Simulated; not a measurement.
# Which transitions make the dielectric constant of ZnO?

Zincite (ZnO), hexagonal, space group P6₃mc (No. 186); a = 3.249 Å and c = 5.206 Å. The response was computed with r²SCAN, for independent particles, on a mesh of 9 × 9 × 5 k-points, with Gaussian lines of 0.17 eV full width. The field points across the optic axis.

By the Kramers–Kronig relation, ε₂ at all energies fixes ε₁ at zero, which with the ions held still is ε∞.

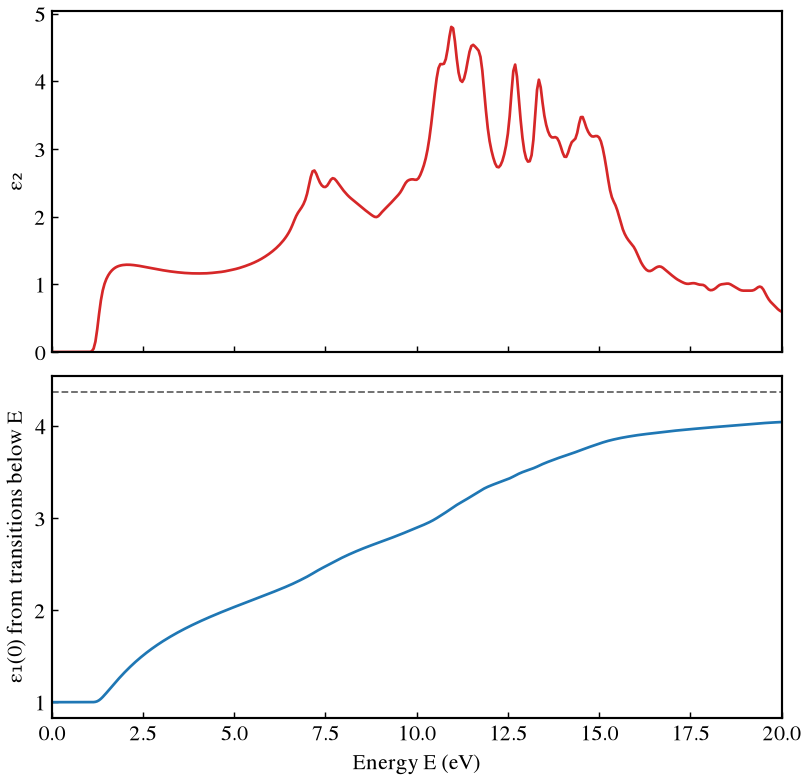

The lower curve adds up the transitions by ε₁(0) = 1 + (2/π) ∫ ε₂(E)/E dE, from zero to the energy on the axis. The dashed line marks where the run's own curve of ε₁ starts, 4.37. Half of what exceeds 1 is reached at 8.6 eV; transitions above 12 eV add 1.02. The integral ends at 4.04; the missing 0.33 belongs to transitions beyond the plot. Weighted with E instead of 1/E, the same integral counts electrons: up to 20 eV it comes to 4.6 electrons for each ZnO.

Local fields, left out here, as a rule lower ε∞. Excitons are missing, so measured absorption is stronger near its onset. Since r²SCAN tends to underestimate gaps, a measured ε∞ is probably lower.

Cost of the run (SCF and optical response, r2SCAN, ZnO, 4 atoms, k-mesh 8×8×5, cutoff 500 eV, dense mesh 9×9×5): 53 s of wall time on 4 threads of Arm Neoverse V1, shared host.
